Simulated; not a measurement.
# ZrO2 (P2_1/c): the host for defect calculations

Before any defect goes in: ZrO2 (P2_1/c) at rest, and how it screens a charge.

Program: an electronic-structure code. Level of theory: plane-wave PAW DFT, PBEsol; relaxation of the host's cell and atoms; PAW set soft_1, in the first sound run; inputs show where later runs differ. Results are calculated unless marked as measured.

### 1. Starting point

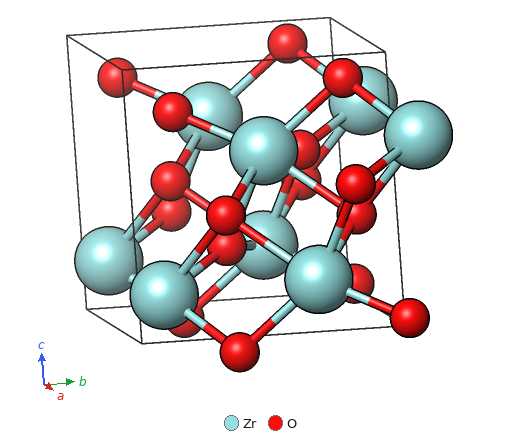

The starting structure, seen slightly off an axis (zirconium light teal, oxygen red). 2×1×1 cells are drawn.

### 2. Host cell relaxation

Lattice and positions are set free, within the symmetry that the program keeps.

cell/input.yaml

```yaml
crystal:
  lattice:
    - [5.1539878, 0.0, 0.0]
    - [0.0, 5.2281087, 0.0]
    - [-0.873866, 0.0, 5.2575678]
  atoms:
    - { symbol: Zr, position: [0.72369083, 0.95785343, 0.79040241] }
    - { symbol: Zr, position: [0.72369083, 0.54214657, 0.29040241] }
    - { symbol: Zr, position: [0.27630917, 0.45785343, 0.70959759] }
    - { symbol: Zr, position: [0.27630917, 0.04214657, 0.20959759] }
    - { symbol: O, position: [0.0692086, 0.16628806, 0.84382813] }
    - { symbol: O, position: [0.0692086, 0.33371194, 0.34382813] }
    - { symbol: O, position: [0.55069697, 0.25742044, 0.02139567] }
    - { symbol: O, position: [0.44930303, 0.75742044, 0.47860433] }
    - { symbol: O, position: [0.55069697, 0.24257956, 0.52139567] }
    - { symbol: O, position: [0.44930303, 0.74257956, 0.97860433] }
    - { symbol: O, position: [0.9307914, 0.66628806, 0.65617187] }
    - { symbol: O, position: [0.9307914, 0.83371194, 0.15617187] }
basis:
  ecutwfc: 420
  xc_grid: 2
hamiltonian:
  xc: pbesol
  pseudopotentials: { kind: paw, paw: { folder: soft_1 }, xc_functional: pbe }
kpoints:
  mp_grid: { grid: [6, 6, 5] }
scf:
  occupations: { method: fixed }
  max_iter: 100
relax:
  f_tol: 0.005
  max_steps: 60
  cell: {}
output:
  forces: true
  stress: true
checkpoint:
  write: "../cell.run"
  compress: false
  write_wavefunctions: false
  write_every: 100000
```

Run with:

```console
$ dft run input.yaml --threads 32 --pin off --max-ram 84787MiB --backend cuda --events-out ev --progress --plain --runs-dir out --max-vram 78GiB
```

Numbers of over 12 decimals in the logs are rounded to 6 here.

The log of the run:

```text
[... repeated set-up lines and file paths are left out, and long positions are rounded to six places ...]
Engine: dft, aarch64-unknown-linux-gnu
Pseudopotentials: kind: paw
Pseudopotential: Zr, paw, valence charge 12, recommended cutoff 420 eV (normal), soft_1/Zr.paw
Pseudopotential: O, paw, valence charge 6, recommended cutoff 420 eV (normal), soft_1/O.paw
Functional definition: PBEsol
  exchange = pbesol_x
  correlation = pbesol_c
[...]
Crystal: 12 atoms, lattice volume = 141.668 Å³
Basis set: ecut = 420 eV, 2769 PW (Γ), exchange–correlation on 72×72×72 points (8 copies of the dense FFT grid, shifted against one another)
Bands: 60, of which v1, the nominal top of the filled ones, is band 48 counted from 1 (47 counted from 0)
Symmetry: 4 space group operations
Space group: P21/c (ITA 14), of the structure as read, at distance tolerance 5.2e-5 Å
k-points: 64 of 180
Non-local potential: Zr, projectors of the file, l = 0: 3, l = 1: 2, l = 2: 2, l = 3: 1
Non-local potential: O, projectors of the file, l = 0: 2, l = 1: 2, l = 2: 1
PAW form: soft (Blöchl's): semilocal exchange-correlation on the pseudo side does not see the compensation charge
PAW frozen core: Zr, regenerated for the run's functional, and the local potential with it (the file was generated under x = pbe(κ = 0.804, μ = 0.219515), c = pbe(β = 0.066725))
PAW frozen core: O, regenerated for the run's functional, and the local potential with it (the file was generated under x = pbe(κ = 0.804, μ = 0.219515), c = pbe(β = 0.066725))
PAW one-centre angular grid: Zr, 590 points (default); XC on 64 Gauss nodes
PAW one-centre angular grid: O, 110 points (default); XC on 64 Gauss nodes
Initial density: superposition of atomic densities (chi_scale 0.1, normalization cell, long waves kept (reshape's long-wave potential 0.02 eV rms))
Initial wavefunctions: pseudopotential atomic-orbital guess
[...]
Functional: x = pbesol(κ = 0.804, μ = 0.123457), c = pbesol(β = 0.046)
SCF iter   1: F=—  HF=-21023.572577 eV  |Δ(HF+E_count)|=         —  Δρ=5.12e-2  dr2=3.32e0  Hψ=12854
preconditioner: auto → Resta (q_TF=auto, 2.557 Å⁻¹)  ε∞=4.1  [insulator: Δε(μ)=3.447 eV  Ē_g=16.698 eV  n_scr=34 (ndim 8)  ℏωp=29.3 eV  f_vac=0.000  ε∞_Penn≈4.1]
SCF iter   2: F=—  HF=-21023.315486 eV  |Δ(HF+E_count)|=   2.57e-1  Δρ=3.02e-2  dr2=1.10e0  Hψ=4496
SCF iter   3: F=—  HF=-21023.238247 eV  |Δ(HF+E_count)|=   7.72e-2  Δρ=1.38e-2  dr2=2.76e-1  Hψ=5095
automatic band count: iteration 3 solves 56 bands in place of 60: the levels show a gap, and the empty bands left out lie too high to hold charge; the band table lists the bands solved (type scf.n_extra_bands for more)
[...]
SCF 1 converged in 9 iterations: F = -21023.195216 eV  dr2 = 3.51e-8
  greatest PAW one-centre occupation: 0.996 electrons in one spin orbital (limit 2), on the Zr atom at site 2 (counted from 0), in its partial waves of l = 0
relax step   1: F+E_penalty+E_count = -21023.19521624 eV  Δ(F+E_penalty+E_count) = +0.000e0 eV  max|allowed force component| = 6.885e-2 eV/Å  Δτ_max = 0.0000 Å  P = -3.245 GPa  Ω = 141.668 Å³  (9 SCF iters, dr2 threshold 1.00e-7 eV, accepted)
[... the SCF cycles and remarks between the steps are left out from here to the last step ...]
relax step   2: F+E_penalty+E_count = -21023.22150219 eV  Δ(F+E_penalty+E_count) = -2.629e-2 eV  max|allowed force component| = 4.329e-2 eV/Å  Δτ_max = 0.0075 Å  P = +0.820 GPa  Ω = 139.136 Å³  energy of the carried Pulay correction = +6.635e-3 eV  (6 SCF iters, dr2 threshold 1.20e-6 eV, accepted)
relax step   8: F+E_penalty+E_count = -21023.21772392 eV  Δ(F+E_penalty+E_count) = -1.603e-4 eV  max|allowed force component| = 9.122e-4 eV/Å  Δτ_max = 0.0022 Å  P = -0.003 GPa  Ω = 139.538 Å³  energy of the carried Pulay correction = +1.378e-4 eV  (5 SCF iters, dr2 threshold 2.41e-8 eV, accepted)
[...]
iter 1 solved again at ethr=1.64e-8 eV; its pass at ethr=3.10e-3 eV (dr2=1.57e-5 eV) is discarded
SCF iter   1: F=—  HF=-21023.217613 eV  |Δ(HF+E_count)|=         —  Δρ=3.72e-6  dr2=5.83e-9  Hψ=24512
[...]
SCF iter   2: F=—  HF=-21023.217598 eV  |Δ(HF+E_count)|=   1.48e-5  Δρ=1.86e-6  dr2=1.31e-9  Hψ=7814
SCF iter   3: F=—  HF=-21023.217598 eV  |Δ(HF+E_count)|=  8.66e-10  Δρ=9.58e-7  dr2=4.03e-10  Hψ=4615
SCF iter   4: F=-21023.217598 eV  HF=-21023.217598 eV  |Δ(HF+E_count)|=  4.47e-10  Δρ=2.96e-7  dr2=9.32e-11  Hψ=20396
SCF 9 converged in 4 iterations: F = -21023.217598 eV  dr2 = 9.32e-11
relax step   9: F+E_penalty+E_count = -21023.21759774 eV  Δ(F+E_penalty+E_count) = +1.262e-4 eV  max|allowed force component| = 9.071e-4 eV/Å  Δτ_max = 0.0000 Å  P = -0.004 GPa  Ω = 139.538 Å³  stress off target by 9.27e-3 GPa  SCF on the basis re-selected at this cell (its energy is not comparable with the rows above)  (4 SCF iters)
basis re-selected at this cell: Δ(F+E_penalty+E_count) = +1.262e-4 eV, ΔP = -0.001 GPa vs the last step (what re-selecting the basis moved, of the pressure what is left beyond the Pulay correction that the steps carried, after the strain that the cell walked [...]
SCF converged after 4 iterations
Free energy (F): -21023.217598 eV
Harris-Foulkes:  -21023.217598 eV  (|F-HF|=2.55e-11)
Internal energy: -21023.217598 eV  (E = F + TS)
E sigma→0 (E₀):  -21023.217598 eV
Fermi energy:    10.443520 eV
--- Per-component energies (eV) ---
  E_band       = -364.934221
  E_kinetic    = 2618.861253
  E_local      = -4937.108270  (includes V_loc(G=0)·N_el)
  E_nonlocal   = 714.969085
  E_hartree    = 1713.916935
  E_xc         = -1187.478902
  E_vxc        = -1464.820974  (∫ρ·V_xc dr)
  E_paw        = -12892.315557  (= ΣΔE_a)
  E_vpaw       = -724.675332  (= ΣTr[D̂ρ^β])
  E_aug_tail   = 0.006124  (compensation charges beyond the density's cutoff)
  E_ewald      = -7055.013453
  E_core_change = 0.945187  (= ΣΔE_core)
  E_smearing   = -0.000000  (= −TS)
  E_closure    = -0.000000  (closes the sum)
  Σ components = -21023.217598   (vs F -21023.217598, Δ=0.00e0)
--- Forces (eV/Å), atoms counted from 1 ---
  atom   1  Zr    -0.00000920     0.00000145     0.00003324
  atom   2  Zr    -0.00000920    -0.00000145     0.00003324
  atom   3  Zr     0.00000920     0.00000145    -0.00003324
  atom   4  Zr     0.00000920    -0.00000145    -0.00003324
  atom   5  O      0.00090714     0.00055178    -0.00005568
  atom   6  O      0.00090714    -0.00055178    -0.00005568
  [... 6 more lines of this table ...]
  max |Σ_I F_I| component: 1.08e-19 eV/Å
--- Stress (GPa, compression-positive) ---
       -0.004548       0.000000       0.001149
        0.000000       0.002452       0.000000
        0.001149       0.000000      -0.008989
  P = ⅓ Tr σ = -0.0037 GPa (-0.037 kbar)
--- Band table (eV; the first three rows and the last of 64) ---
  k-point 0: bands = ["-36.8815", "-36.8138", "-36.8059", "-36.8037", "-15.6209", "-15.5577", "-15.5555", "-15.1895", "-15.0957", [... rest cut ...]
  k-point 1: bands = ["-36.8747", "-36.8187", "-36.8060", "-36.8055", "-15.5845", "-15.5185", "-15.4929", "-15.2361", "-15.1607", [... rest cut ...]
--- Relaxed structure (7 steps of the walk, 7 accepted, 2 SCFs on fresh bases) ---
  F+E_penalty+E_count = -21023.21759774 eV   max|allowed force component| = 9.071e-4 eV/Å   (the final SCF, on the basis selected at the relaxed cell)
  cell:  # Å, volume = 139.5383 Å³
    - [5.127908, 7.896461396187345e-19, -0.0071125]
    - [8.010022554694678e-19, 5.211228, 5.831122196204252e-18]
    - [-0.876700, 5.730093496267719e-18, 5.222932]
  atoms:
    - { symbol: Zr, position: [0.722848, 0.956728, 0.790526] }
    - { symbol: Zr, position: [0.722848, 0.543272, 0.290526] }
    - { symbol: Zr, position: [0.277152, 0.456728, 0.709474] }
    - { symbol: Zr, position: [0.277152, 0.043272, 0.209474] }
    - { symbol: O, position: [0.069978, 0.163525, 0.841347] }
    - { symbol: O, position: [0.069978, 0.336475, 0.341347] }
  [... 6 more lines of this table ...]
```

Run time: 8.7 s. Hardware: 1 × NVIDIA GB200 with 32 threads of Arm Neoverse V2, shared host; peak memory 1 GiB.

Step by step:

```csv
step,energy less that of the first step (eV),largest force component (eV/Å),pressure (GPa),volume (Å³)
1,0.0000,0.0688,-3.25,141.67
2,-0.0263,0.0433,0.82,139.14
3,-0.0268,0.0229,0.04,139.65
4,-0.0269,0.0143,-0.04,139.69
5,-0.0272,0.0073,-0.01,139.64
6,-0.0274,0.0029,0.01,139.59
7,-0.0223,0.0029,-0.06,139.59
8,-0.0225,0.0009,0.00,139.54
9*,-0.0224,0.0009,0.00,139.54
```

Relaxation steps marked * repeat the geometry before them on a plane-wave basis chosen anew for their cell, so energy and pressure can jump there. The log counts 2 steps on a newly chosen plane-wave basis, not all of them marked here; energy and pressure can jump at such steps.

The run keeps the 4 symmetry operations that it works with, so distortions that break them were not tested.

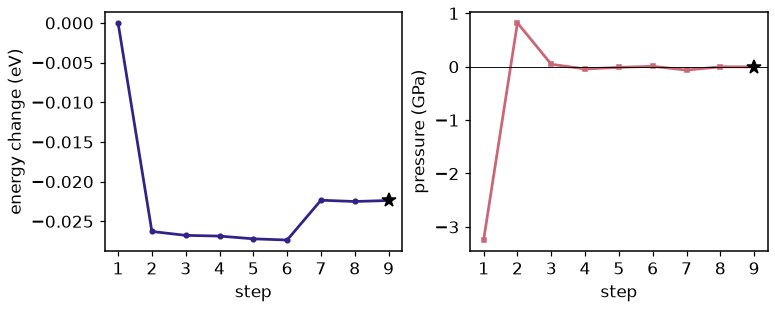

Energy and pressure along the relaxation. Stars mark steps on a basis chosen anew.

```csv
cell as run,before,after,change
a (Å),5.154,5.128,-0.5 %
b (Å),5.228,5.211,-0.3 %
c (Å),5.330,5.296,-0.6 %
β (°),99.44,99.61,+0.2 %
volume (Å³/atom),11.81,11.63,-1.5 %
```

The atoms that moved most (Å, as changes of fractional coordinates times the final cell):

```csv
atom,dx,dy,dz,length
O12,-0.006,0.014,0.013,0.020
O6,0.006,0.014,-0.013,0.020
O11,-0.006,-0.014,0.013,0.020
O5,0.006,-0.014,-0.013,0.020
Zr2,-0.004,0.006,0.001,0.007
Zr1,-0.004,-0.006,0.001,0.007
Zr4,0.004,0.006,-0.001,0.007
Zr3,0.004,-0.006,-0.001,0.007
```

This step gave:

- pressure: -0.003695 GPa

The relaxation ends with a largest force component of 9.1e-4 eV/Å and a pressure of 0.00 GPa.

### 3. Dielectric tensors of the host

The response to a uniform electric field gives the electronic dielectric tensor.

This step: plane-wave PAW DFPT, PBEsol; dielectric tensors, Born charges and zone-centre modes of the host; PAW set soft_1.

eps/input.yaml

```yaml
crystal:
  lattice:
    - [5.1279083163, 0.0, -0.0071125001]
    - [0.0, 5.2112279209, 0.0]
    - [-0.8766996267, 0.0, 5.2229316043]
  atoms:
    - { symbol: Zr, position: [0.7228482262, 0.956728372, 0.7905263313] }
    - { symbol: Zr, position: [0.7228482262, 0.543271628, 0.2905263313] }
    - { symbol: Zr, position: [0.2771517738, 0.456728372, 0.7094736687] }
    - { symbol: Zr, position: [0.2771517738, 0.043271628, 0.2094736687] }
    - { symbol: O, position: [0.0699781314, 0.1635245298, 0.8413470271] }
    - { symbol: O, position: [0.0699781314, 0.3364754702, 0.3413470271] }
    - { symbol: O, position: [0.5513387855, 0.2577180443, 0.0204873365] }
    - { symbol: O, position: [0.4486612145, 0.7577180443, 0.4795126635] }
    - { symbol: O, position: [0.5513387855, 0.2422819557, 0.5204873365] }
    - { symbol: O, position: [0.4486612145, 0.7422819557, 0.9795126635] }
    - { symbol: O, position: [0.9300218686, 0.6635245298, 0.6586529729] }
    - { symbol: O, position: [0.9300218686, 0.8364754702, 0.1586529729] }
basis:
  ecutwfc: 420
hamiltonian:
  xc: pbesol
  pseudopotentials: { kind: paw, paw: { folder: soft_1 }, xc_functional: pbe }
kpoints:
  mp_grid: { grid: [5, 5, 5] }
scf:
  occupations: { method: fixed }
  max_iter: 100
phonons:
  method: dfpt
  dielectric: true
  rigid_motions: translations
```

The log of the run:

```text
[...]
Crystal: 12 atoms, lattice volume = 139.538 Å³
Basis set: ecut = 420 eV, 2735 PW (Γ), exchange–correlation on 72×72×72 points (8 copies of the dense FFT grid, shifted against one another)
Bands: 60, of which v1, the nominal top of the filled ones, is band 48 counted from 1 (47 counted from 0)
Symmetry: 4 space group operations
k-points: 63 of 125 (irreducible under 1 space group operation, time reversal used)
[...]
SCF iter   1: F=—  HF=-21023.643651 eV  |Δ(HF+E_count)|=         —  Δρ=5.20e-2  dr2=3.43e0  Hψ=12273
[...]
SCF iter   2: F=—  HF=-21023.354011 eV  |Δ(HF+E_count)|=   2.90e-1  Δρ=3.06e-2  dr2=1.13e0  Hψ=4608
[...]
SCF iter  11: F=-21023.217618 eV  HF=-21023.217618 eV  |Δ(HF+E_count)|=  6.84e-10  Δρ=1.97e-7  dr2=5.66e-11  Hψ=23947
SCF 1 converged in 11 iterations: F = -21023.217618 eV  dr2 = 5.66e-11
[...]
the response reads at least the filled bands of the reference SCF and the lowest empty band at each k-point, and that SCF's band table does not vouch for those bands. The notice of the band table in this run's record says why
[...]
NSCF: frozen V_eff on 1 k-points
[...]
NSCF: frozen V_eff on 39 k-points, pencils in batches of 32, up to order 240
[...]
DFPT response loops at q = (0, 0, 0) (fractional): preconditioner auto → Resta (q_TF=auto, 2.563 Å⁻¹)  ε∞=4.1 (no band partly filled); β = 1.00, the filter's whole step (`scf.mixing.beta` (0.50) is not read by the response loops at its default; [...]
[...]
DFPT response loops at Γ: preconditioner auto → Resta (q_TF=auto, 2.563 Å⁻¹)  ε∞=4.1 (no band partly filled); β = 1.00, the filter's whole step (`scf.mixing.beta` (0.50) is not read by the response loops at its default; [...]
── the response to a field inside a basis, on 6×6×6 k-points: an SCF that follows is theirs, and a resumed run solves both again ──
[...]
SCF 1 converged in 5 iterations: F = -21023.002618 eV  dr2 = 3.06e-8
[...]
SCF converged after 11 iterations
[...]
296.27      1             2.9694
        307.36      1             0.0000
        308.48      1            71.9658
        312.73      1             0.0000
        324.38      1             0.0000
        337.52      1             0.0000
        340.78      1            30.3565
        348.62      1            55.1999
        375.43      1             0.0000
        377.34      1             0.0000
        390.24      1            52.0718
        404.15      1            30.2893
        458.99      1             0.0000
        467.56      1            18.4956
        475.21      1            30.8649
        479.77      1             0.0000
        525.21      1             0.0000
        536.05      1             0.0000
        560.89      1            14.4302
        591.76      1             0.0000
        617.77      1             0.0000
        625.98      1             0.1253
        703.25      1            18.1510
        736.10      1             0.0000
  optical modes at Γ + LO–TO along q̂ = [1.0000, 0.0000, 0.0000]:
      ω (cm⁻¹)  modes    IR ((D/Å)²/amu)
        106.77      1             0.0000
        167.86      1             0.0000
        174.00      1             0.0000
        175.19      1             0.0654
        183.06      1             0.0000
        219.49      1             0.0000
        233.70      1             6.0832
        238.28      1             0.0081
        249.10      1            19.3788
        296.80      1             0.4778
        307.36      1             0.0000
        312.73      1             0.0000
        324.38      1             0.0000
        337.52      1             0.0000
        340.78      1            30.3565
        348.40      1            50.7268
[...]
optical modes at Γ + LO–TO along q̂ = [0.0000, 1.0000, 0.0000]:
      ω (cm⁻¹)  modes    IR ((D/Å)²/amu)
[...]
optical modes at Γ + LO–TO along q̂ = [0.0000, 0.0000, 1.0000]:
      ω (cm⁻¹)  modes    IR ((D/Å)²/amu)
[...]
467.56      1            18.4956
        471.48      1            29.4439
        479.77      1             0.0000
        525.21      1             0.0000
        536.05      1             0.0000
        560.89      1            14.4302
        591.76      1             0.0000
        617.77      1             0.0000
        625.98      1             0.1253
        654.51      1            90.1969
        706.80      1            24.6418
        736.10      1             0.0000
```

It took 24 s on 1 × NVIDIA GB200 with 32 threads; peak memory 3.3 GiB.

Electronic dielectric tensor:

```
5.40 0.00 0.17
0.00 5.46 0.00
0.17 0.00 5.07
```

Static dielectric tensor:

```
23.33  0.00  1.23
 0.00 21.49  0.00
 1.23  0.00 17.10
```

The principal values of the electronic dielectric tensor are 5.00, 5.46 and 5.47. The principal values of the static dielectric tensor are 16.87, 21.49 and 23.57.

[end of part 1 of 2]

[Logs are printed without paths, hosts, clocks, repeated set-up lines and the standing remarks that a program may print on its own settings, such as how far it seeks lower states.]

[Hosts, paths, dates, database ids (printed as entryN), source tags and the programs' standing remarks are cut or masked in the printed files.]

[Runs of the host that timed out are not shown.]

[For some hosts the program warned that the k-mesh of the response run may be too coarse for force constants and the static dielectric constant; such warnings are not always shown.]
